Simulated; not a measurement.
# The vacancy V_O in AcClO (P4/nmm) at charge +1, part 2 of 2

Wanted: the geometry of V_O at charge +1 in AcClO (P4/nmm), and the states that it brings. We take a cell of 48 host atoms with 1 O taken out.

Plane-wave PAW DFT, PBEsol and HSE06; relaxation and single points of a defect supercell at fixed charge in a uniform background.

So far: The structure; Relaxing the atoms, PBEsol.

## (3) Levels and charges at this geometry

Level of this step: plane-wave PAW DFT, PBEsol; single point of a supercell at fixed charge in a uniform background; PAW set dft+soft_1.

The relaxed structure is kept and the sampling changed to a 2×2×2 shifted mesh. This run also reports how far each state near the gap is spread, and the spin density at the nuclei.

The sampling is now a 2×2×2 shifted mesh.

qp1_M1.semi/input.yaml

```yaml
crystal:
  checkpoint: "../qp1_M1.relax.run"
  host: checkpoint
total_charge: 1
basis:
  ecutwfc: 420
  xc_grid: 2
hamiltonian:
  xc: pbesol
  pseudopotentials:
    kind: paw
    paw: { Cl: "soft_1/Cl.paw", O: "soft_1/O.paw" }
    xc_functional: pbe
kpoints:
  mp_grid: { grid: [2, 2, 2], shift: [0.5, 0.5, 0.5] }
magnetization:
  spin_polarized: true
  initial_magnetization: 1
  spin_locking: { lock_magnetization: hard }
scf:
  occupations: { method: fixed }
  max_iter: 80
output:
  forces: true
  charged_corrections:
    epsilon: [4.22, 4.22, 4.09]
    static_epsilon: [15.22, 15.22, 10.58]
    defect_position: [0.5, 0.5, 0.5]
  eigenvalues: true
  eigenstates: { localisation: true }
  populations: true
  efg: {}
  write_density: true
  write_potential: true
  volumetric_format: npy
checkpoint:
  read: "../qp1_M1.relax.run"
  write: "../qp1_M1.semi.run"
  compress: false
  write_wavefunctions: false
  write_every: 100000
```

Run with:

```sh
$ dft run input.yaml --threads 4 --pin off --max-ram 17899MiB --backend cpu --events-out ev --progress --plain --runs-dir out
```

Numbers of over 12 decimals in the logs are rounded to 6 here.

Output:

```text
[...]
crystal.checkpoint: the structure is that of <dir>, a `relax` run, at its step 4: its result, under pbesol at a charge of 1 e; 47 atoms read, 0 with a starting moment; crystal.structure_sha256 for this input is
Ac: projections on atomic orbitals take those of the free atom [Xe 4f14] 5d10 5f0 6s2 6p6 6d1 7s2, of charge +0.00 (hamiltonian.pseudopotentials.projection_atoms); [...]
Ac: output.efg is read without spin–orbit coupling, which moves field gradients at and beside such atoms by some per cent and up to a factor of two; PAW files take it under magnetization.noncollinear and magnetization.spin_orbit
[...]
Crystal: 47 atoms, lattice volume = 997.409 Å³
Basis set: ecut = 420 eV, 19475 PW (Γ), exchange–correlation on 128×128×216 points (8 copies of the dense FFT grid, shifted against one another)
Bands: 323, of which v1, the nominal top of the filled ones, is band 269 counted from 1 (268 counted from 0)
Symmetry: 1 space group operations
[...]
k-points: 4 of 8 (time reversal used)
[...]
Stability of the state it starts from, as read at its close in the collinear treatment: not read negative (Ritz values of 1 − χ₀K, real part plus size of imaginary part, from 1.0 to 1.2, by its mixing steps under no symmetry); [...]
Starting moments: Σ|m| = 1 μB on 47 of 47 sites; this step starts from the density that it was given
[...]
iter 1 solved again at ethr=1.26e-7 eV; its pass at ethr=3.10e-3 eV (dr2=6.78e-4 eV) is discarded
[...]
SCF iter   6: F=-279240.823807 eV  HF=-279240.823807 eV  |F-HF|=1.86e-9  |Δ(HF+E_count)|=   1.11e-9  Δρ=3.54e-7 (↑3.54e-7 ↓3.33e-7)  dr2=3.53e-9  dr2_m=1.20e-10  M=1.000 μB ∫|m|=1.029 μB  ethr=3.58e-12  ⟨swp⟩=8.0  Hψ=14040  notcnv=0
SCF 1 converged in 6 iterations: F = -279240.823807 eV  dr2 = 3.53e-9
[...]
SCF converged after 6 iterations
[...]
Magnetization: 1.0000 μB (269.0000 up, 268.0000 down)
Absolute magnetization: 1.0288 μB (∫|ρ↑−ρ↓|, with the PAW one-centre terms)
[...]
Per-site moments (μB) at R_I (Å): [(0.000606149, 1.014567), (3.432847700119916e-5, 1.011360), (0.0047145, 1.307335), [... 44 left out ...]
Free energy (F): -279240.823807 eV
[...]
Internal energy: -279240.823807 eV  (E = F + TS)
E sigma→0 (E₀):  -279240.823807 eV
Fermi energy:    11.867263 (↑ 11.867263, ↓ 9.432638) eV
[...]
--- Forces (eV/Å), atoms counted from 1 ---
  atom   1  Ac    -0.01107827    -0.00892785    -0.00612376
  atom   2  Ac    -0.00843734     0.00026345    -0.00850257
  [... 9 atoms left out ...]
  atom  12  O      0.00949728     0.01220364    -0.00247446
  [... 2 atoms left out ...]
  atom  15  Cl     0.00523425    -0.00071123     0.00402549
  [... 4 atoms left out ...]
  atom  20  Ac    -0.00090119    -0.01081699    -0.00072726
  [... 3 atoms left out ...]
  atom  24  O      0.00607514    -0.00835254    -0.00212844
  atom  25  Ac    -0.01192735    -0.00500877     0.01099994
  [... 10 atoms left out ...]
  atom  36  O     -0.00517113     0.00460547    -0.00228016
  atom  37  Ac     0.01247649     0.00440600     0.00932834
  [... 1 atom left out ...]
  atom  39  Cl    -0.00517744     0.00258463     0.00328750
  [... 4 atoms left out ...]
  atom  44  Ac     0.00722287     0.00412374     0.00015755
  [... 2 atoms left out ...]
  atom  47  O     -0.01035222    -0.01084740    -0.00146794
  max |Σ_I F_I| component: 1.28e-6 eV/Å
--- PAW observables at the nuclei: V_zz in 10²¹ V/m², potentials from the cell's mean, atoms counted from 1 ---
  [... 22 lines on atoms farther from the defect left out ...]
  atom  12  O  V_zz =    +0.611802   η = 0.5323   by run symmetry: allowed
            electrostatic potential = -627.282838 V   contact ρ = 2147.853799 e/Å³   contact ρ_s (e/Å³): all electrons -0.003279, valence -0.002881
  [... 4 lines on atoms farther from the defect left out ...]
  atom  15  Cl V_zz =    -1.319290   η = 0.7658   by run symmetry: allowed
[...]
atom  20  Ac V_zz =   +30.518170   η = 0.1567   by run symmetry: allowed
[...]
atom  24  O  V_zz =    +0.618687   η = 0.4610   by run symmetry: allowed
[...]
atom  25  Ac V_zz =   +30.532190   η = 0.1526   by run symmetry: allowed
[...]
atom  36  O  V_zz =    +0.624059   η = 0.4526   by run symmetry: allowed
[...]
atom  37  Ac V_zz =   +30.526055   η = 0.1536   by run symmetry: allowed
[...]
atom  39  Cl V_zz =    -1.321645   η = 0.7684   by run symmetry: allowed
[...]
atom  44  Ac V_zz =   +30.567547   η = 0.1576   by run symmetry: allowed
[...]
atom  47  O  V_zz =    +0.615600   η = 0.5329   by run symmetry: allowed
[...]
F Makov-Payne    = n/a  (the rows are of the electrons' constant alone; dft place-levels tells what screens the charge)
[...]
--- Band table (eV; the first three rows and the last of 8) ---
[...]
[... further k-points left out ...]
--- Löwdin populations: 47 sites ---
  site symbol       q [e]    m [muB]
     0     Ac     20.4225     0.0054
     1     Ac     20.4320     0.0006
  [... 9 atoms left out ...]
    11      O      6.3999    -0.0011
  [... 2 atoms left out ...]
    14     Cl      7.0915     0.0019
  [... 4 atoms left out ...]
    19     Ac     20.5087     0.2255
  [... 3 atoms left out ...]
    23      O      6.3996    -0.0011
    24     Ac     20.5095     0.2255
  [... 10 atoms left out ...]
    35      O      6.3997    -0.0012
    36     Ac     20.5095     0.2256
  [... 1 atom left out ...]
    38     Cl      7.0915     0.0019
  [... 4 atoms left out ...]
    43     Ac     20.5089     0.2257
  [... 2 atoms left out ...]
    46      O      6.3998    -0.0012
  spilling = 0.001194 (of n_electrons = 537.000000)
```

Elapsed: 4.9 min, on 4 threads of Arm Neoverse V1, shared host; peak memory 6.7 GiB; 19 min of CPU time.

Under PBEsol at a 2×2×2 shifted mesh the largest force component on this structure is 0.02 eV/Å.

States next to the filling edge at the first k-point, on the run's own zero (eigenstates.tsv). The participation number counts the atoms that a state is spread over, of 47; bands count from 0.

```csv
spin,band,energy (eV),occupation,participation,largest share on,share
down,262,9.134,1.00,15.3,O41,0.09
down,263,9.201,1.00,20.4,O41,0.10
down,264,9.253,1.00,11.5,O5,0.14
down,265,9.255,1.00,11.6,O18,0.13
down,266,9.397,1.00,12.7,O41,0.11
down,267,9.433,1.00,10.3,O17,0.11
down,268,13.002,0.00,10.1,Ac20,0.15
down,269,14.200,0.00,38.0,Ac25,0.05
down,270,14.378,0.00,24.6,Ac20,0.09
down,271,14.787,0.00,31.7,Ac25,0.08
down,272,14.810,0.00,27.5,Ac37,0.08
up,263,9.200,1.00,20.4,O41,0.10
up,264,9.252,1.00,11.5,O5,0.14
up,265,9.255,1.00,11.6,O18,0.13
up,266,9.397,1.00,12.7,O41,0.11
up,267,9.433,1.00,10.3,O17,0.11
up,268,11.867,1.00,8.6,Ac44,0.16
up,269,14.090,0.00,31.5,Ac25,0.07
up,270,14.180,0.00,19.0,Ac20,0.11
up,271,14.594,0.00,18.8,Ac25,0.11
up,272,14.617,0.00,24.6,Ac20,0.09
up,273,14.703,0.00,37.0,Ac25,0.06
```

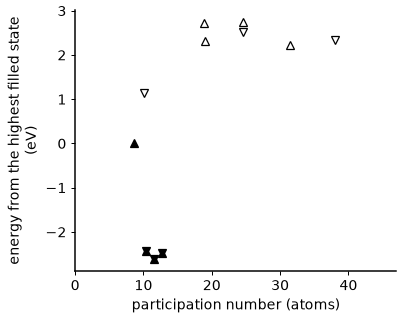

States next to the filling edge at the first k-point: energy against spread. Filled marks are occupied, open marks empty; triangles up and down are the spins.

Under PBEsol at the first k-point of a 2×2×2 shifted mesh, the highest filled state is spin up, spread over 9 of 47 atoms, and the lowest empty one, 1.14 eV above it, is spin down, spread over 10 of 47 atoms.

Löwdin populations of the atoms near the centre, and their excess over far atoms of the same element, which can also hold differences between inequivalent host sites (the log counts sites from 0):

```csv
atom,distance from the centre (Å),electrons,excess
Ac25,2.55,20.510,0.081
Ac20,2.55,20.509,0.080
Ac37,2.56,20.510,0.081
Ac44,2.56,20.509,0.080
O12,2.91,6.400,0.016
O36,2.91,6.400,0.016
O24,2.92,6.400,0.016
O47,2.92,6.400,0.016
```

The largest moments in the atoms' spheres: Ac44 0.02, Ac37 0.02, Ac25 0.02, Ac20 0.02, Cl15 0.01, Cl39 0.01 μB.

Isotropic hyperfine couplings from the contact spin densities (Fermi contact term with core polarisation, no dipolar part), the largest:

```csv
atom,isotope,distance from the centre (Å),contact spin density (e/Å³),A (MHz)
Ac44,227Ac,2.56,8.79,760.9
Ac20,227Ac,2.55,8.77,758.9
Ac37,227Ac,2.56,8.76,758.6
Ac25,227Ac,2.55,8.76,757.9
Ac1,227Ac,4.86,0.161,14.0
Ac13,227Ac,4.87,0.161,14.0
Ac32,227Ac,4.87,0.160,13.9
Ac8,227Ac,4.86,0.160,13.8
Ac14,227Ac,6.14,0.134,11.6
Ac38,227Ac,6.14,0.134,11.6
```

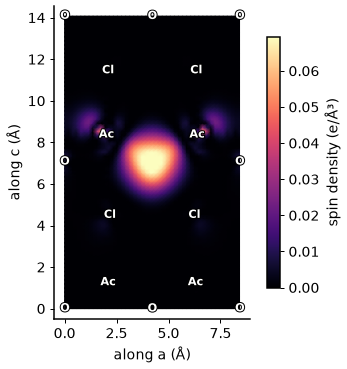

Spin density in the ac plane at fractional y = 0.500, through the centre, with atoms of Ac and Cl and O within 0.45 Å of it.

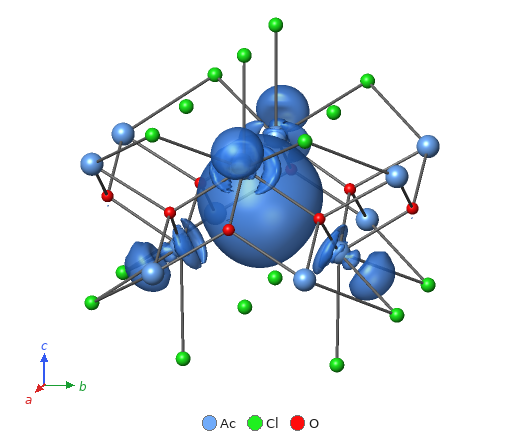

Surface of spin density = 0.0083 e/Å³, which holds about 70 % of the integral of its size. Atoms within 5.5 Å of the centre are drawn. Bonds to atoms that aren't drawn are left out.

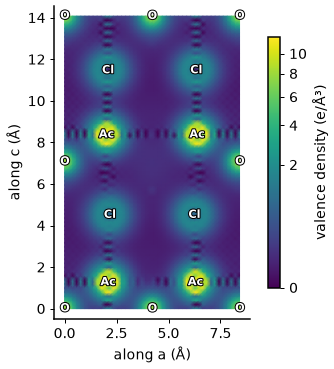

Valence density in the ac plane at fractional y = 0.500, through the centre, with atoms of Ac and Cl and O within 0.45 Å of it. It is the smooth field of the valence electrons, not physical close to the nuclei. The colour scale is stretched toward low values.

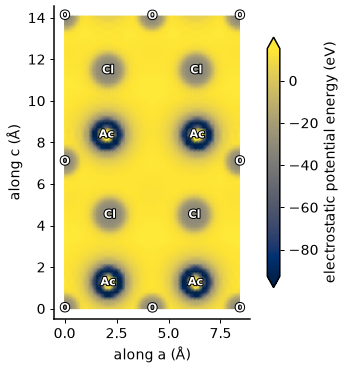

Electrostatic potential energy in the ac plane at fractional y = 0.500, through the centre, with atoms of Ac and Cl and O within 0.45 Å of it. With pseudopotentials it is smooth inside the atoms' cores, unlike the true potential.

## (4) Single point on the relaxed structure, HSE06

Exact exchange opens the gap and lessens the self-interaction that spreads bound carriers; this run is a single point, since a relaxation would cost many times more. This run also reports how far each state near the gap is spread, and the spin density at the nuclei.

The sampling is now one point at (¼, ¼, ¼).

qp1_M1.hyb/input.yaml, as its differences from qp1_M1.semi/input.yaml of step 3:

```diff
@@ -8,3 +8,3 @@
 hamiltonian:
-  xc: pbesol
+  xc: hse06
   pseudopotentials:
@@ -12,5 +12,4 @@
     paw: { Cl: "soft_1/Cl.paw", O: "soft_1/O.paw" }
-    xc_functional: pbe
 kpoints:
-  mp_grid: { grid: [2, 2, 2], shift: [0.5, 0.5, 0.5] }
+  mp_grid: { grid: [1, 1, 1], shift: [0.25, 0.25, 0.25] }
 magnetization:
@@ -37,3 +36,3 @@
   read: "../qp1_M1.relax.run"
-  write: "../qp1_M1.semi.run"
+  write: "../qp1_M1.hyb.run"
   compress: false
```

Output:

```text
[...]
Warning: kpoints.mp_grid.shift: disabling space-group detection — at a shift other than 0 and half a step a hybrid functional's run that is held to the crystal's symmetry can end above its lowest state, and by default nothing tells of it, so the full k-mesh [...]
[...]
Warning: checkpoint.read: hamiltonian.xc differs: saved pbesol, current hse06; the SCF iterates under this deck's functional from the saved state
[...]
exact exchange: scf.exx.singularity resolves to wigner_seitz, which cuts the screened interaction at the faces of the exchange supercell's Wigner-Seitz cell, so that each pair interacts once, at the shortest of its separations (the periodic images that this [...]
[...]
davidson cushion auto → on  (no smearing: the cushion is to keep the highest requested band from converging to the state above it; pin scf.eigensolver.cushion to override)
Crystal: 47 atoms, lattice volume = 997.409 Å³
[...]
atom  44  Ac V_zz =   +31.290761   η = 0.1451   by run symmetry: not_imposed
[...]
atom  47  O  V_zz =    +0.610613   η = 0.7355   by run symmetry: not_imposed
[...]
--- Band table (eV) ---
[...]
--- Löwdin populations: 47 sites ---
  site symbol       q [e]    m [muB]
     0     Ac     20.2665     0.0041
     1     Ac     20.2771     0.0006
  [... 9 atoms left out ...]
    11      O      6.4914     0.0006
  [... 2 atoms left out ...]
    14     Cl      7.1537     0.0028
  [... 4 atoms left out ...]
    19     Ac     20.3626     0.2240
  [... 3 atoms left out ...]
    23      O      6.4903    -0.0008
    24     Ac     20.3638     0.2243
  [... 10 atoms left out ...]
    35      O      6.4905    -0.0008
    36     Ac     20.3634     0.2241
  [... 1 atom left out ...]
    38     Cl      7.1537     0.0028
  [... 4 atoms left out ...]
    43     Ac     20.3632     0.2245
  [... 2 atoms left out ...]
    46      O      6.4912     0.0006
  spilling = 0.001342 (of n_electrons = 537.000000)
[key lines of the parts left out:]
Magnetization: 1.0000 μB (269.0000 up, 268.0000 down)
Free energy (F): -282495.415797 eV
Fermi energy:    11.555292 (↑ 11.555292, ↓ 8.592056) eV
```

Wall time 34 min (4 threads); peak memory 9.7 GiB; 2.2 h of CPU time.

Under HSE06 at one point at (¼, ¼, ¼) the largest force component on this structure is 0.10 eV/Å, so it isn't at rest in these settings.

Under HSE06 at one point at (¼, ¼, ¼), the highest filled state is spin up, spread over 8 of 47 atoms, and the lowest empty one, 1.93 eV above it, is spin down, spread over 10 of 47 atoms.

The largest moments in the atoms' spheres: Ac44 0.02, Ac25 0.02, Ac37 0.02, Ac20 0.02, Cl15 0.01, Cl46 0.01 μB.

Isotropic hyperfine couplings from the contact spin densities (Fermi contact term with core polarisation, no dipolar part), the largest:

```csv
atom,isotope,distance from the centre (Å),contact spin density (e/Å³),A (MHz)
Ac20,227Ac,2.55,9.00,778.7
Ac37,227Ac,2.56,8.99,778.4
Ac44,227Ac,2.56,8.98,777.4
Ac25,227Ac,2.55,8.95,774.4
Ac1,227Ac,4.86,0.131,11.3
```

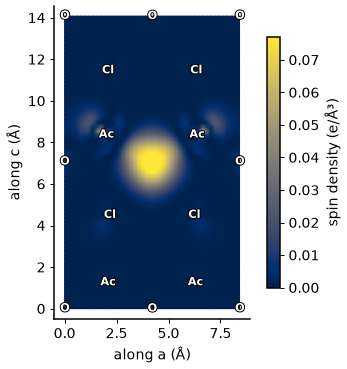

Spin density in the ac plane at fractional y = 0.500, through the centre, with atoms of Ac and Cl and O within 0.45 Å of it.

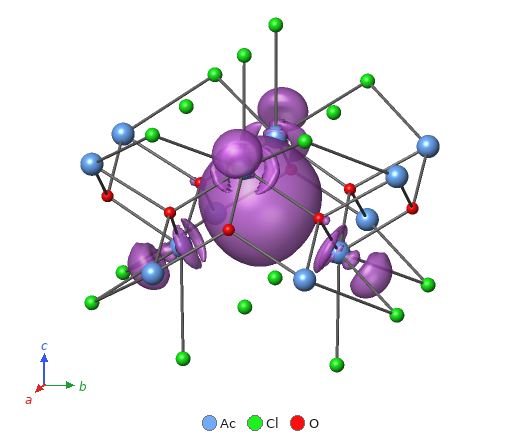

Surface of spin density = 0.009 e/Å³, which holds about 70 % of the integral of its size. Atoms within 5.5 Å of the centre are drawn. Bonds to atoms that aren't drawn are left out.

## (5) Outcome

- charge: +1
- total moment: 1.00 μB, locked in the input
- energy gained in the first finished relaxation of this state as set up: 1.03 eV, from the randomly displaced start
- largest displacement from the ideal sites (PBEsol): 0.10 Å
- atoms nearest to the centre (PBEsol): Ac 2.55, Ac 2.55, Ac 2.56, Ac 2.56, O 2.91, O 2.91, O 2.92, O 2.92 Å
- highest filled state at the first k-point (PBEsol, 2×2×2 shifted mesh): spin up, spread over 9 of 47 atoms
- lowest empty state at the first k-point (PBEsol, 2×2×2 shifted mesh): 1.14 eV above it, spin down, spread over 10 of 47 atoms
- largest moment in an atom's sphere (PBEsol, 2×2×2 shifted mesh): 0.02 μB on Ac44, 2.6 Å from the centre; 3 others come within a tenth of that
- largest contact hyperfine coupling (PBEsol, 2×2×2 shifted mesh): 761 MHz (227Ac, Ac44)
- highest filled state at the first k-point (HSE06, one point at (¼, ¼, ¼)): spin up, spread over 8 of 47 atoms
- lowest empty state at the first k-point (HSE06, one point at (¼, ¼, ¼)): 1.93 eV above it, spin down, spread over 10 of 47 atoms
- largest moment in an atom's sphere (HSE06, one point at (¼, ¼, ¼)): 0.02 μB on Ac44, 2.6 Å from the centre; 3 others come within a tenth of that
- largest contact hyperfine coupling (HSE06, one point at (¼, ¼, ¼)): 779 MHz (227Ac, Ac20)

**Reading.** At charge +1 the cell relaxes by 1.03 eV from its start (a figure that depends in part on that start) in its first finished relaxation; after the last one (PBEsol) atoms stand up to 0.10 Å from the ideal sites; at the first k-point (PBEsol, 2×2×2 shifted mesh) the highest filled state is spread over 9 of 47 atoms and the lowest empty one lies 1.14 eV above it. The energy fell by 1.027 eV from the randomly displaced start; against the sites as typed, Ac37 ends farthest off, by 0.10 Å, once the mean shift is taken out. Limits (PBEsol results): the images are only 8.4 Å apart; PBEsol makes the gap too small and tends to spread out bound carriers; spin–orbit coupling, which can matter with heavy atoms, is left out.

[Logs are printed without paths, hosts, clocks, repeated set-up lines and the standing remarks that a program may print on its own settings, such as how far it seeks lower states.]

[Hosts, paths, dates, database ids (printed as entryN), source tags and the programs' standing remarks are cut or masked in the printed files.]

[A defect's name tells the site on which it was built; relaxed atoms can leave that site.]

[For some hosts the program warned that the k-mesh of the response run may be too coarse for force constants and the static dielectric constant; such warnings are not shown here.]
